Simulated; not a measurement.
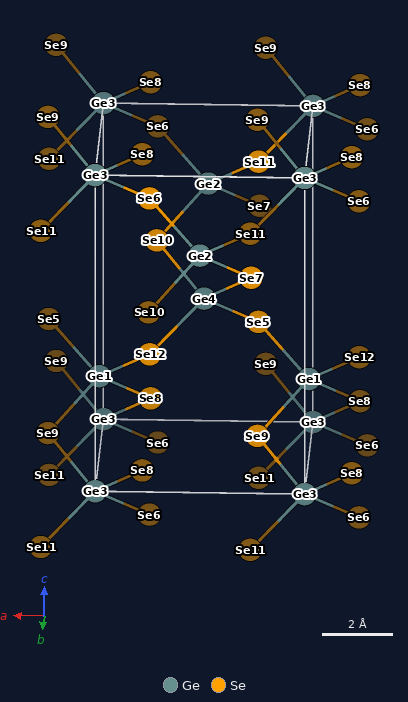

The structure as given in the input (ball-and-stick view of the cell of the calculation, seen at an oblique angle; neighbours outside the cell are drawn fainter; atoms are numbered from 1 in the order of the input). Near neighbours in the crystal (not all of them lie inside the picture): Ge has 4 Se at 2.40 Å; Se has 2 Ge at 2.40 Å.

Run report: GeSe2, single-point calculation

System: GeSe2 (I-42d, 12 atoms in the cell).
Method: DFT PBE, scalar-relativistic, plane waves, PAW, no spin polarisation.

The structure derives from a Materials Project entry. It belongs to a series of runs on one base structure; here: band edges sought over the zone. Figures and captions count atoms from 1; the log counts them from 0 in places.

The input:
```yaml
crystal:
  lattice:
    - [6.0424239714, 0.0, 0.0]
    - [0.0, 6.0424239714, 0.0]
    - [0.0, 0.0, 9.7028459278]
  atoms:
    - { symbol: Ge, position: [1.0, 0.5, 0.25] }
    - { symbol: Ge, position: [0.5, 0.0, 0.75] }
    - { symbol: Ge, position: [0.0, 0.0, 0.0] }
    - { symbol: Ge, position: [0.5, 0.5, 0.5] }
    - { symbol: Se, position: [0.25, 0.2650250778, 0.375] }
    - { symbol: Se, position: [0.75, 0.7650250778, 0.875] }
    - { symbol: Se, position: [0.2650250778, 0.75, 0.625] }
    - { symbol: Se, position: [0.7650250778, 0.25, 0.125] }
    - { symbol: Se, position: [0.2349749222, 0.75, 0.125] }
    - { symbol: Se, position: [0.7349749222, 0.25, 0.625] }
    - { symbol: Se, position: [0.25, 0.2349749222, 0.875] }
    - { symbol: Se, position: [0.75, 0.7349749222, 0.375] }
basis:
  ecutwfc: 420
kpoints:
  mp_grid: { grid: [6, 6, 4] }
  band_path: { path: [VBM, CBM], npoints: 2 }
hamiltonian:
  xc: pbe
scf:
  occupations: { method: gaussian, width: 0.02 }
output:
  forces: true
  stress: true
  eigenvalues: true
checkpoint:
  read: start.run
  write: ck
  compress: false
  write_wavefunctions: false
  write_every: 100000
```

Machine: 2 threads of Intel Xeon (Granite Rapids), 32 GiB of memory available, shared host.

Command:
```bash
dft run input.yaml --threads 2 --pin off --max-ram 5120MiB --backend cpu --events-out ev --progress --plain --runs-dir out
```

The program's output:
```
Engine: dft, x86_64-unknown-linux-gnu
Pseudopotentials: kind: paw
Pseudopotential: Ge, paw, valence charge 14, recommended cutoff 420 eV (normal), Ge.paw
Pseudopotential: Se, paw, valence charge 16, recommended cutoff 420 eV (normal), Se.paw
Functional definition: PBE
  parameter kappa = 0.804
  parameter beta = 0.06672455060314922
  exchange = pbe_x(kappa = kappa, mu = beta*pi^2/3)
  correlation = pbe_c(beta = beta)
Crystal: 12 atoms, lattice volume = 354.260 Å³
Basis set: ecut = 420 eV, 6917 PW (Γ), exchange–correlation on 90×90×144 points (8 copies of the dense FFT grid, shifted against one another)
Bands: 111, of which v1, the nominal top of the filled ones, is band 92 counted from 1 (91 counted from 0)
Symmetry: 16 space group operations
Space group: I-42d (ITA 122), of the structure as read, at distance tolerance 7.1e-5 Å
k-points: 30 of 144 (time reversal used)
Non-local potential: Ge, projectors of the file, l = 0: 2, l = 1: 2, l = 2: 3, l = 3: 1
Non-local potential: Se, projectors of the file, l = 0: 2, l = 1: 2, l = 2: 3, l = 3: 1
PAW form: soft (Blöchl's): semilocal exchange-correlation on the pseudo side does not see the compensation charge
PAW one-centre angular grid: Ge, 590 points (default); XC on 64 Gauss nodes
PAW one-centre angular grid: Se, 590 points (default); XC on 64 Gauss nodes
Initial density: read from a saved state, or passed on in memory by an earlier SCF of this step, an earlier step, the calling program or the single point that the run made first
Initial wavefunctions: pseudopotential atomic-orbital guess
Functional: x = pbe(κ = 0.804, μ = 0.2195149727645171), c = pbe(β = 0.06672455060314922)
iter 1 solved again at ethr=8.06e-8 eV; its pass at ethr=3.10e-3 eV (dr2=1.48e-4 eV) is discarded
SCF iter   1: F=—  HF=-60935.661851 eV  |F-HF|=—  |Δ(HF+E_count)|=         —  Δρ=6.81e-7  dr2=1.19e-9  ethr=8.06e-8  ⟨swp⟩=3.1  Hψ=20087  notcnv=0
eigensolver tolerance schedule: the retry pair's looser diagonalisation over-reported the residual by 124855.10 of it (diagonalisation noise at an unbounded share of the residual, at the tolerance the schedule requests for it); recorded, not acted on — ethr = c·dr2/N_el stays at c = 1.0e-1
preconditioner: auto → Resta (q_TF=auto, 2.446 Å⁻¹)  ε∞=3.5  [insulator: Δε(μ)=1.629 eV  Ē_g=9.925 eV  σ=0.020 eV  W_gap=1.00  n_scr=98 (ndim 8)  ℏωp=15.8 eV  f_vac=0.168  D(μ)=0.00/eV (n_scr^D=0)  ε∞_Penn≈3.5]
SCF iter   2: F=—  HF=-60935.661862 eV  |F-HF|=—  |Δ(HF+E_count)|=   1.03e-5  Δρ=1.73e-7  dr2=6.41e-11  ethr=1.00e-12  ⟨swp⟩=6.8  Hψ=13519  notcnv=0
SCF iter   3: F=-60935.661862 eV  HF=-60935.661862 eV  |F-HF|=5.09e-11  |Δ(HF+E_count)|=  2.18e-11  Δρ=9.62e-8  dr2=2.72e-11  ethr=1.00e-12  ⟨swp⟩=1.0  Hψ=6780  notcnv=0
SCF 1 converged in 3 iterations: F = -60935.661862 eV  dr2 = 2.72e-11
  greatest PAW one-centre occupation: 1.000 electrons in one spin orbital (limit 2), on the Se atom at site 9 (counted from 0), in its partial waves of l = 2
NSCF: frozen V_eff on 40 k-points
NSCF: frozen V_eff on 40 k-points
NSCF: frozen V_eff on 40 k-points
NSCF: frozen V_eff on 18 k-points
NSCF: frozen V_eff on 13 k-points
NSCF: frozen V_eff on 12 k-points
NSCF: frozen V_eff on 13 k-points
NSCF: frozen V_eff on 13 k-points
NSCF: frozen V_eff on 8 k-points
NSCF: frozen V_eff on 2 k-points
NSCF: frozen V_eff on 3 k-points
SCF converged after 3 iterations
Free energy (F): -60935.661862 eV
Harris-Foulkes:  -60935.661862 eV  (|F-HF|=5.09e-11)
Internal energy: -60935.661862 eV  (E = F + TS)
E sigma→0 (E₀):  -60935.661862 eV
Fermi energy:    5.747468 eV
--- Per-component energies (eV) ---
  E_band       = -4169.831980
  E_kinetic    = 1382.077720
  E_local      = -33444.187176  (includes V_loc(G=0)·N_el)
  E_nonlocal   = -3086.416694
  E_hartree    = 15760.296604
  E_xc         = -1129.354644
  E_vxc        = -1034.679296  (∫ρ·V_xc dr)
  E_paw        = -23374.120880  (= ΣΔE_a)
  E_vpaw       = 492.783640  (= ΣTr[D̂ρ^β])
  E_aug_tail   = -0.003367  (compensation charges beyond the density's cutoff)
  E_ewald      = -17043.953426
  E_smearing   = -0.000000  (= −TS)
  E_closure    = 0.000000  (closes the sum)
  Σ components = -60935.661862   (vs F -60935.661862, Δ=0.00e0)
--- Forces (eV/Å), atoms counted from 1 ---
  atom   1  Ge    -0.00000000    -0.00000000     0.00000000
  atom   2  Ge    -0.00000000    -0.00000000     0.00000000
  atom   3  Ge    -0.00000000     0.00000000     0.00000000
  atom   4  Ge     0.00000000     0.00000000     0.00000000
  atom   5  Se    -0.00000000     0.00362284     0.00000000
  atom   6  Se    -0.00000000     0.00362284     0.00000000
  atom   7  Se     0.00362284    -0.00000000     0.00000000
  atom   8  Se     0.00362284    -0.00000000     0.00000000
  atom   9  Se    -0.00362284    -0.00000000     0.00000000
  atom  10  Se    -0.00362284    -0.00000000     0.00000000
  atom  11  Se    -0.00000000    -0.00362284     0.00000000
  atom  12  Se    -0.00000000    -0.00362284     0.00000000
  max |Σ_I F_I| component: 1.04e-17 eV/Å
--- Stress (GPa, compression-positive) ---
        0.026823       0.000000       0.000000
        0.000000       0.026823      -0.000000
       -0.000000      -0.000000      -0.043277
  P = ⅓ Tr σ = 0.0035 GPa (0.035 kbar)
--- Band table (eV; the first three rows and the last of 30) ---
  k-point 0: bands = ["-42.0951", "-42.0950", "-42.0950", "-42.0950", "-42.0950", "-42.0949", "-42.0949", "-42.0948", "-42.0943", "-42.0941", "-42.0941", "-42.0941", "-42.0940", "-42.0940", "-42.0940", "-42.0940", "-41.9444", "-41.9443", "-41.9443", "-41.9442", "-41.9442", "-41.9442", "-41.9442", "-41.9442", "-41.8886", "-41.8886", "-41.8886", "-41.8886", "-41.8885", "-41.8885", "-41.8885", "-41.8885", "-41.8574", "-41.8574", "-41.8574", "-41.8574", "-41.8573", "-41.8573", "-41.8573", "-41.8573", "-19.7151", "-19.7099", "-19.7099", "-19.7085", "-19.7085", "-19.7073", "-19.7073", "-19.7048", "-19.6960", "-19.6960", "-19.6947", "-19.6947", "-19.6783", "-19.6771", "-19.6771", "-19.6766", "-19.6749", "-19.6740", "-19.6740", "-19.6723", "-8.9028", "-8.0742", "-8.0742", "-7.1852", "-7.1852", "-7.1340", "-7.1340", "-6.7902", "-3.9111", "-2.4471", "-2.4471", "-0.8700", "0.6640", "0.6640", "1.3713", "1.3713", "1.4882", "1.8647", "2.8005", "2.8005", "2.9273", "2.9273", "3.1703", "3.1703", "3.2610", "3.2610", "3.3298", "4.5642", "4.5642", "4.5885", "4.5885", "4.9330", "6.5621", "6.5621", "6.6066", "7.4167", "7.7196", "7.9691", "7.9691", "9.3035", "9.3035", "9.4842", "9.4842", "9.8674", "11.4927", "11.5715", "11.5715", "11.6850", "11.6850", "11.7269", "11.7269"]
  k-point 1: bands = ["-42.0951", "-42.0951", "-42.0950", "-42.0950", "-42.0949", "-42.0949", "-42.0949", "-42.0948", "-42.0943", "-42.0942", "-42.0941", "-42.0941", "-42.0940", "-42.0940", "-42.0940", "-42.0940", "-41.9444", "-41.9443", "-41.9442", "-41.9442", "-41.9442", "-41.9442", "-41.9442", "-41.9442", "-41.8886", "-41.8886", "-41.8886", "-41.8886", "-41.8885", "-41.8885", "-41.8885", "-41.8885", "-41.8574", "-41.8574", "-41.8574", "-41.8574", "-41.8573", "-41.8573", "-41.8573", "-41.8573", "-19.7147", "-19.7119", "-19.7084", "-19.7084", "-19.7079", "-19.7075", "-19.7075", "-19.7052", "-19.6958", "-19.6958", "-19.6948", "-19.6948", "-19.6782", "-19.6777", "-19.6764", "-19.6763", "-19.6751", "-19.6749", "-19.6733", "-19.6724", "-8.8472", "-8.4204", "-7.6727", "-7.1778", "-7.1778", "-7.1416", "-7.1416", "-6.9272", "-3.7670", "-2.9445", "-1.9446", "-1.0504", "0.7448", "0.7448", "1.2321", "1.2321", "1.7070", "1.9500", "2.5085", "2.6683", "3.0472", "3.0472", "3.1513", "3.2675", "3.2675", "3.2802", "3.4760", "4.5056", "4.5056", "4.5311", "4.5311", "4.6091", "6.6216", "6.7929", "6.8180", "7.3538", "7.9453", "8.2034", "8.2034", "9.1053", "9.1598", "9.1598", "9.5248", "9.5918", "11.4837", "11.4837", "11.5026", "11.5269", "11.5269", "11.7491", "11.9427"]
  k-point 2: bands = ["-42.0951", "-42.0951", "-42.0950", "-42.0950", "-42.0950", "-42.0950", "-42.0949", "-42.0949", "-42.0943", "-42.0943", "-42.0941", "-42.0941", "-42.0940", "-42.0940", "-42.0940", "-42.0940", "-41.9444", "-41.9444", "-41.9442", "-41.9442", "-41.9442", "-41.9442", "-41.9442", "-41.9442", "-41.8886", "-41.8886", "-41.8886", "-41.8886", "-41.8885", "-41.8885", "-41.8885", "-41.8885", "-41.8574", "-41.8574", "-41.8574", "-41.8574", "-41.8573", "-41.8573", "-41.8573", "-41.8573", "-19.7136", "-19.7136", "-19.7080", "-19.7080", "-19.7080", "-19.7080", "-19.7063", "-19.7063", "-19.6953", "-19.6953", "-19.6953", "-19.6953", "-19.6781", "-19.6781", "-19.6757", "-19.6757", "-19.6756", "-19.6756", "-19.6727", "-19.6727", "-8.6835", "-8.6835", "-7.2628", "-7.2628", "-7.1598", "-7.1598", "-7.1598", "-7.1598", "-3.4068", "-3.4068", "-1.4598", "-1.4598", "0.9627", "0.9627", "0.9627", "0.9627", "2.1852", "2.1852", "2.1943", "2.1943", "3.1918", "3.1918", "3.2204", "3.2204", "3.2204", "3.2204", "4.0165", "4.0165", "4.4581", "4.4581", "4.4581", "4.4581", "6.8501", "6.8501", "7.1495", "7.1495", "8.4978", "8.4978", "8.7228", "8.7228", "8.7228", "8.7228", "9.4112", "9.4112", "11.3971", "11.3971", "11.3971", "11.3971", "11.6234", "11.6234", "11.9679"]
  k-point 29: bands = ["-42.0951", "-42.0951", "-42.0951", "-42.0951", "-42.0949", "-42.0949", "-42.0949", "-42.0949", "-42.0941", "-42.0941", "-42.0941", "-42.0941", "-42.0940", "-42.0940", "-42.0940", "-42.0940", "-41.9443", "-41.9443", "-41.9443", "-41.9443", "-41.9443", "-41.9443", "-41.9443", "-41.9443", "-41.8886", "-41.8886", "-41.8886", "-41.8886", "-41.8886", "-41.8886", "-41.8886", "-41.8886", "-41.8574", "-41.8574", "-41.8574", "-41.8574", "-41.8573", "-41.8573", "-41.8573", "-41.8573", "-19.7122", "-19.7122", "-19.7122", "-19.7122", "-19.7017", "-19.7017", "-19.7017", "-19.7017", "-19.6999", "-19.6999", "-19.6999", "-19.6999", "-19.6765", "-19.6765", "-19.6765", "-19.6765", "-19.6739", "-19.6739", "-19.6739", "-19.6739", "-8.0740", "-8.0740", "-8.0740", "-8.0740", "-7.1515", "-7.1515", "-7.1515", "-7.1515", "-2.5375", "-2.5375", "-2.5375", "-2.5375", "1.0816", "1.0816", "1.0816", "1.0816", "2.5865", "2.5865", "2.5865", "2.5865", "2.5878", "2.5878", "2.5878", "2.5878", "4.3487", "4.3487", "4.3487", "4.3487", "4.3794", "4.3794", "4.3794", "4.3794", "6.9527", "6.9527", "6.9527", "6.9527", "8.6409", "8.6409", "8.6409", "8.6409", "9.8553", "9.8553", "9.8553", "9.8553", "10.1010", "10.1010", "10.1010", "10.1010", "12.8377", "12.8377", "12.8377"]
```

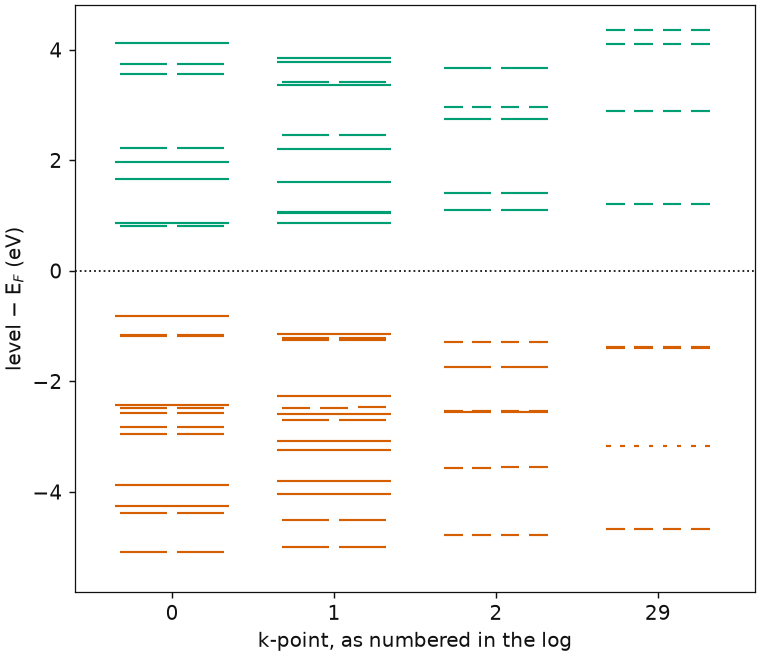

Kohn–Sham levels near the Fermi level (dotted) at the few k-points that the log prints; levels within 0.02 eV of each other stand side by side. Among these points the highest filled and lowest empty levels are 1.63 eV apart, which is the gap on the mesh.

Key numbers:

- outcome: converged
- space group (tolerance 0.01 Å): I-42d (122)
- electrons treated: 184
- free energy: −60935.6619 eV
- Fermi energy: 5.747 eV
- gap on the k-point mesh: 1.63 eV
- gap on the band path: 1.61 eV
- pressure: 0.00 GPa
- largest force (length of the vector): 0.004 eV/Å
- wall time: 1.8 min (CPU time 3.7 min)
- peak memory: 1.3 GiB
